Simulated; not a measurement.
## Single-point calculation, with input and output: AlGaN2

AlGaN2 (P1, 8 atoms in the cell), computed with DFT LDA, scalar-relativistic, plane waves, PAW, PAW set soft_1, no spin polarisation.

The structure derives from a Materials Project entry. Figures and captions count atoms from 1; the log counts them from 0 in places.

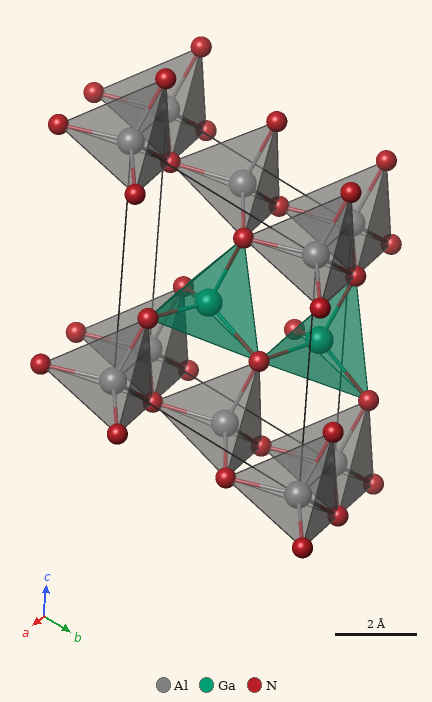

The structure as given in the input (polyhedral view of the cell of the calculation, seen slightly off an axis; polyhedra are completed across the faces of the cell).

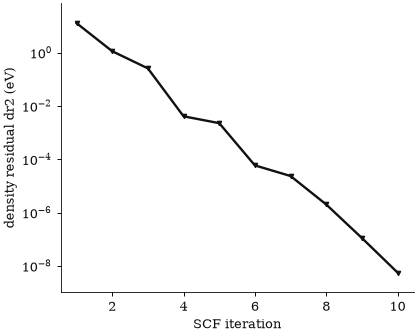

Convergence of the self-consistent field: density residual dr2 against the SCF iteration. The residual falls at every step.

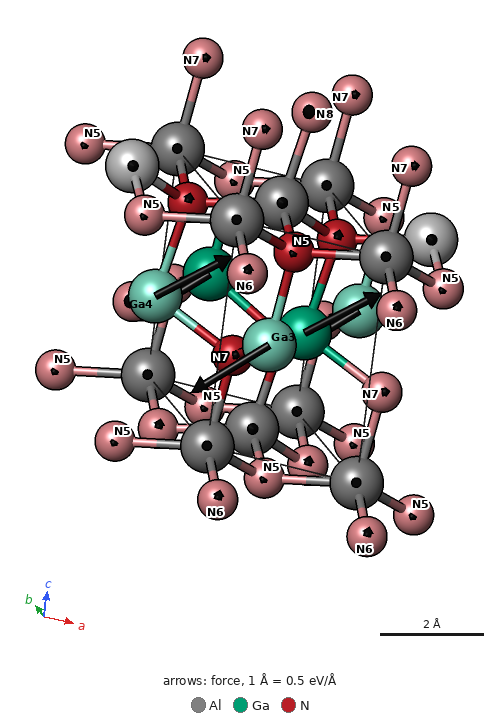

Forces on the atoms as black arrows (ball-and-stick view of the cell of the calculation, seen slightly off an axis; neighbours outside the cell are drawn fainter; atoms are numbered from 1 in the order of the input). The largest act on Ga3 (0.90 eV/Å); Ga4 (0.86 eV/Å). The geometry is not a stationary point of this energy.

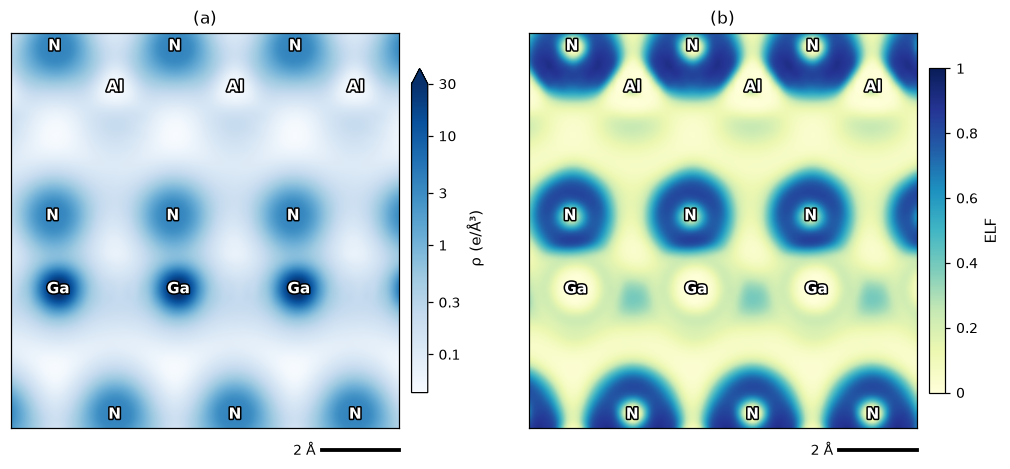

(a) valence electron density; (b) electron localisation function on the (011) plane of the conventional cell. The section cuts through Al, Ga and N sites. Al–N (1.89 Å): ρ at the midpoint is about 0.68 e/Å³; the ELF peaks at about 0.90 between the atoms, which marks a shared but strongly polarised pair. Ga–N (1.93 Å): ρ is about 0.76 e/Å³ halfway; the ELF is about 0.45 at the midpoint. Away from the nuclei the density in this plane falls to 0.04 e/Å³ at its lowest. The fields are those of the smooth PAW valence density.

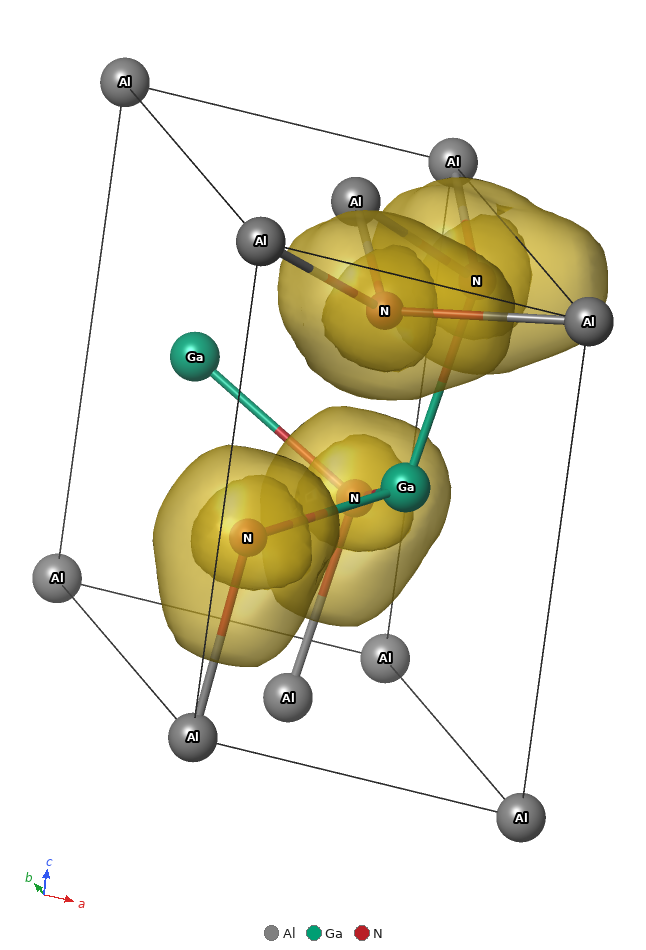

Isosurface of the ELF at 0.75 (yellow), seen slightly off an axis. Only the valence region is drawn (cores and ρ < 0.01 e/Å³ removed). Sticks mark near contacts. The outline is the cell set on symmetry axes. Along the contacts the grid gives the following. Al–N (1.87 Å): the ELF peaks at about 0.90 between the atoms (a polar covalent bond). Ga–N (1.89 Å): the ELF is about 0.50 at the midpoint.

The input that produced these results follows, with the program's output.

## Input
```yaml
crystal:
  lattice:
    - [-3.1189806627, 0.0, 0.0]
    - [0.0, 5.4022329756, 0.0]
    - [1.5594903313, -2.7011164878, -5.0529358919]
  atoms:
    - { symbol: Al, position: [-0.0002212613, -0.0043301015, 0.0014945534] }
    - { symbol: Al, position: [0.5007548137, 0.5048636539, -0.0004274486] }
    - { symbol: Ga, position: [0.283666505, 0.9245758878, 0.5173166691] }
    - { symbol: Ga, position: [0.7191658717, 0.4115898222, 0.4883480843] }
    - { symbol: "N", position: [0.4493041233, 0.1151462436, 0.8962626229] }
    - { symbol: "N", position: [0.9377821275, 0.6052733406, 0.8779098787] }
    - { symbol: "N", position: [0.1684065219, 0.1811448814, 0.3720879544] }
    - { symbol: "N", position: [0.7047412882, 0.6920029288, 0.3742076658] }
basis:
  ecutwfc: 520.0
kpoints:
  mp_grid: { grid: [8, 8, 8] }
hamiltonian:
  xc: lda
  pseudopotentials: { kind: paw, paw: { folder: soft_1 } }
scf:
  occupations: { method: gaussian, width: 0.05 }
output:
  forces: true
  stress: true
  eigenvalues: true
  write_density: true
  write_potential: true
  elf: true
  volumetric_format: npy
```

Launch command:
```bash
dft run input.yaml --threads 2 --pin off --max-ram 4096MiB --backend cpu --events-out ev --progress --plain --runs-dir out
```

## Output
```
Warning: [file] the record states the generating functional pbe (its physics header spells it `PBE`), which answers neither for hamiltonian.xc's functional nor for the lda family's — results may be inconsistent (PPs are generated against a specific XC)
Warning: [file] the record states the generating functional pbe (its physics header spells it `PBE`), which answers neither for hamiltonian.xc's functional nor for the lda family's — results may be inconsistent (PPs are generated against a specific XC)
Warning: [file] the record states the generating functional pbe (its physics header spells it `PBE`), which answers neither for hamiltonian.xc's functional nor for the lda family's — results may be inconsistent (PPs are generated against a specific XC)
Engine: dft, aarch64-unknown-linux-gnu
Pseudopotentials: kind: paw
Pseudopotential: Al, paw, valence charge 3, recommended cutoff 420 eV (normal), [file]
Pseudopotential: Ga, paw, valence charge 13, recommended cutoff 420 eV (normal), [file]
Pseudopotential: N, paw, valence charge 5, recommended cutoff 420 eV (normal), [file]
Functional definition: SPW92
  exchange = slater_x
  correlation = pw_c
Crystal: 8 atoms, lattice volume = 85.139 Å³
Basis set: ecut = 520 eV, 2245 PW (Γ)
Bands: 34, of which v1, the nominal top of the filled ones, is band 26 counted from 1 (25 counted from 0)
Symmetry: 1 space group operations
Space group: P1 (ITA 1), of the structure as read, at distance tolerance 4.4e-5 Å
k-points: 260 of 512 (time reversal used)
Non-local potential: Al, projectors of the file, l = 0: 2, l = 1: 2, l = 2: 1
Non-local potential: Ga, projectors of the file, l = 0: 2, l = 1: 2, l = 2: 3, l = 3: 1
Non-local potential: N, projectors of the file, l = 0: 2, l = 1: 2, l = 2: 1
PAW form: soft (Blöchl's): semilocal exchange-correlation on the pseudo side does not see the compensation charge
PAW frozen core: Al, regenerated for the run's functional, and the local potential with it (the file was generated under x = pbe(κ = 0.804, μ = 0.2195149727645171), c = pbe(β = 0.06672455060314922))
PAW frozen core: Ga, regenerated for the run's functional, and the local potential with it (the file was generated under x = pbe(κ = 0.804, μ = 0.2195149727645171), c = pbe(β = 0.06672455060314922))
PAW frozen core: N, regenerated for the run's functional, and the local potential with it (the file was generated under x = pbe(κ = 0.804, μ = 0.2195149727645171), c = pbe(β = 0.06672455060314922))
PAW one-centre angular grid: Al, 110 points (default); XC on 64 Gauss nodes
PAW one-centre angular grid: Ga, 590 points (default); XC on 64 Gauss nodes
PAW one-centre angular grid: N, 110 points (default); XC on 64 Gauss nodes
Initial density: superposition of atomic densities (chi_scale 0.1, normalization cell, long waves kept (reshape's long-wave potential 0.13 eV rms))
Initial wavefunctions: pseudopotential atomic-orbital guess
Functional: x = slater, c = lda
SCF iter   1: F=—  HF=-9947.945203 eV  |F-HF|=—  |Δ(HF+E_count)|=         —  Δρ=1.24e-1  dr2=1.28e1  ethr=3.10e-3  ⟨swp⟩=6.2  Hψ=37110  notcnv=0  defer=11
preconditioner: auto → Resta (q_TF=auto, 2.513 Å⁻¹)  ε∞=4.0  [insulator: Δε(μ)=4.102 eV  Ē_g=16.627 eV  σ=0.050 eV  W_gap=1.00  n_scr=22 (ndim 8)  ℏωp=29.0 eV  f_vac=0.000  D(μ)=0.00/eV (n_scr^D=0)  ε∞_Penn≈4.0]
SCF iter   2: F=—  HF=-9944.203739 eV  |F-HF|=—  |Δ(HF+E_count)|=    3.74e0  Δρ=4.69e-2  dr2=1.13e0  ethr=3.10e-3  ⟨swp⟩=3.0  Hψ=20242  notcnv=0  defer=772
SCF iter   3: F=—  HF=-9943.849740 eV  |F-HF|=—  |Δ(HF+E_count)|=   3.54e-1  Δρ=2.02e-2  dr2=2.57e-1  ethr=2.17e-3  ⟨swp⟩=2.0  Hψ=9591  notcnv=0  defer=772
SCF iter   4: F=—  HF=-9943.760285 eV  |F-HF|=—  |Δ(HF+E_count)|=   8.95e-2  Δρ=2.43e-3  dr2=4.09e-3  ethr=4.93e-4  ⟨swp⟩=3.0  Hψ=16069  notcnv=0  defer=772
SCF iter   5: F=—  HF=-9943.762152 eV  |F-HF|=—  |Δ(HF+E_count)|=   1.87e-3  Δρ=2.33e-3  dr2=2.26e-3  ethr=7.86e-6  ⟨swp⟩=2.0  Hψ=16121  notcnv=0  defer=772
SCF iter   6: F=—  HF=-9943.760698 eV  |F-HF|=—  |Δ(HF+E_count)|=   1.45e-3  Δρ=3.13e-4  dr2=5.89e-5  ethr=4.35e-6  ⟨swp⟩=2.1  Hψ=13550  notcnv=0  defer=772
SCF iter   7: F=—  HF=-9943.760721 eV  |F-HF|=—  |Δ(HF+E_count)|=   2.28e-5  Δρ=1.67e-4  dr2=2.35e-5  ethr=1.13e-7  ⟨swp⟩=2.0  Hψ=15558  notcnv=0  defer=772
SCF iter   8: F=—  HF=-9943.760720 eV  |F-HF|=—  |Δ(HF+E_count)|=   7.58e-7  Δρ=5.62e-5  dr2=2.01e-6  ethr=4.52e-8  ⟨swp⟩=2.6  Hψ=14462  notcnv=0  defer=772
SCF iter   9: F=—  HF=-9943.760721 eV  |F-HF|=—  |Δ(HF+E_count)|=   4.32e-7  Δρ=1.03e-5  dr2=1.11e-7  ethr=3.86e-9  ⟨swp⟩=2.1  Hψ=11507  notcnv=0  defer=772
SCF iter  10: F=-9943.760721 eV  HF=-9943.760721 eV  |F-HF|=4.53e-9  |Δ(HF+E_count)|=   2.14e-9  Δρ=2.61e-6  dr2=5.61e-9  ethr=1.92e-10  ⟨swp⟩=14.1  Hψ=57015  notcnv=0
SCF 1 converged in 10 iterations: F = -9943.760721 eV  dr2 = 5.61e-9
  greatest PAW one-centre occupation: 0.996 electrons in one spin orbital (limit 2), on the Ga atom at site 3 (counted from 0), in its partial waves of l = 2
SCF converged after 10 iterations
Free energy (F): -9943.760721 eV
Harris-Foulkes:  -9943.760721 eV  (|F-HF|=4.53e-9)
Internal energy: -9943.760721 eV  (E = F + TS)
E sigma→0 (E₀):  -9943.760721 eV
Fermi energy:    10.080603 eV
--- Per-component energies (eV) ---
  E_band       = 1.243644
  E_kinetic    = 796.753466
  E_local      = -3990.160950  (includes V_loc(G=0)·N_el)
  E_nonlocal   = -9.381682
  E_hartree    = 2306.402251
  E_xc         = -439.881527
  E_vxc        = -476.495731  (∫ρ·V_xc dr)
  E_paw        = -5208.670094  (= ΣΔE_a)
  E_vpaw       = -932.275266  (= ΣTr[D̂ρ^β])
  E_aug_tail   = -0.000140  (compensation charges beyond the density's cutoff)
  E_ewald      = -3402.710617
  E_core_change = 3.888572  (= ΣΔE_core)
  E_smearing   = -0.000000  (= −TS)
  E_closure    = 0.000000  (closes the sum)
  Σ components = -9943.760721   (vs F -9943.760721, Δ=0.00e0)
--- Forces (eV/Å), atoms counted from 1 ---
  atom   1  Al    -0.00923772     0.08188001     0.00960101
  atom   2  Al     0.00874118    -0.09614831    -0.02076406
  atom   3  Ga     0.59530919     0.08713954     0.66603872
  atom   4  Ga    -0.64177333     0.02597460    -0.56948826
  atom   5  N      0.01546433     0.00202243     0.06090955
  atom   6  N      0.00230416     0.00934000    -0.10202571
  atom   7  N     -0.07921540    -0.00685570    -0.03250781
  atom   8  N      0.10840720    -0.10335181    -0.01177735
  max |Σ_I F_I| component: 1.39e-5 eV/Å
--- Stress (GPa, compression-positive) ---
       -0.218502      -0.109453      -0.099318
       -0.109453      -0.174944      -0.120378
       -0.099319      -0.120380      -0.016982
  P = ⅓ Tr σ = -0.1368 GPa (-1.368 kbar)
--- Band table (eV; the first three rows and the last of 260) ---
  k-point 0: bands = ["-7.1866", "-6.0942", "-5.8970", "-5.2403", "-4.7742", "-4.7679", "-4.6705", "-4.6141", "-4.4865", "-4.4809", "-4.4223", "-3.8331", "-3.5519", "-3.0164", "1.6596", "1.8738", "2.6864", "6.5481", "6.6410", "6.8659", "7.0703", "7.4098", "7.4140", "8.4283", "8.5373", "8.5588", "11.6024", "13.0495", "13.5872", "14.1627", "16.3397", "17.5474", "18.2607", "18.6709"]
  k-point 1: bands = ["-7.1351", "-6.0982", "-5.9159", "-5.2634", "-4.7742", "-4.7679", "-4.6692", "-4.6137", "-4.4867", "-4.4811", "-4.4224", "-3.8210", "-3.6836", "-3.0078", "1.7771", "2.0511", "2.8311", "6.1386", "6.4397", "7.0870", "7.1513", "7.4333", "7.4389", "8.0433", "8.5102", "8.5325", "11.9231", "12.9111", "13.8844", "14.2040", "16.3081", "17.7340", "18.1662", "18.6178"]
  k-point 2: bands = ["-6.9912", "-6.1090", "-5.9775", "-5.3149", "-4.7742", "-4.7680", "-4.6659", "-4.6128", "-4.4872", "-4.4816", "-4.4228", "-4.0009", "-3.7744", "-2.9870", "1.9409", "2.7020", "3.1915", "5.4470", "6.2138", "6.9487", "7.1788", "7.3727", "7.4974", "7.5081", "8.4393", "8.4640", "12.5911", "13.0578", "14.0928", "14.2974", "16.3275", "17.6723", "17.9422", "18.8436"]
  k-point 259: bands = ["-6.1370", "-6.1022", "-5.4612", "-5.1860", "-4.6836", "-4.6516", "-4.6263", "-4.5917", "-4.4383", "-4.4073", "-3.8326", "-3.7455", "-2.9943", "-2.9549", "1.7597", "2.2842", "2.6808", "3.7947", "4.5762", "6.0118", "6.3303", "6.5765", "6.6417", "6.8825", "7.0841", "7.6603", "13.0172", "13.5262", "13.7232", "14.4082", "15.4389", "16.3096", "17.4677", "18.3966"]
```

## Results in brief

```tsv
quantity	value
outcome	converged
space group (tolerance 0.01 Å)	P1 (1)
electrons treated	52
free energy	−9943.7607 eV
Fermi energy	10.081 eV
gap on the k-point mesh	3.04 eV
pressure	−0.14 GPa
largest force (length of the vector)	0.898 eV/Å
hardware	2 threads of Arm Neoverse N1, 98 GiB of memory available, shared host
wall time	2.1 min (CPU time 4.2 min)
peak memory	0.91 GiB
```

## Remarks

Warnings of the run: the PAW datasets were made with another functional.
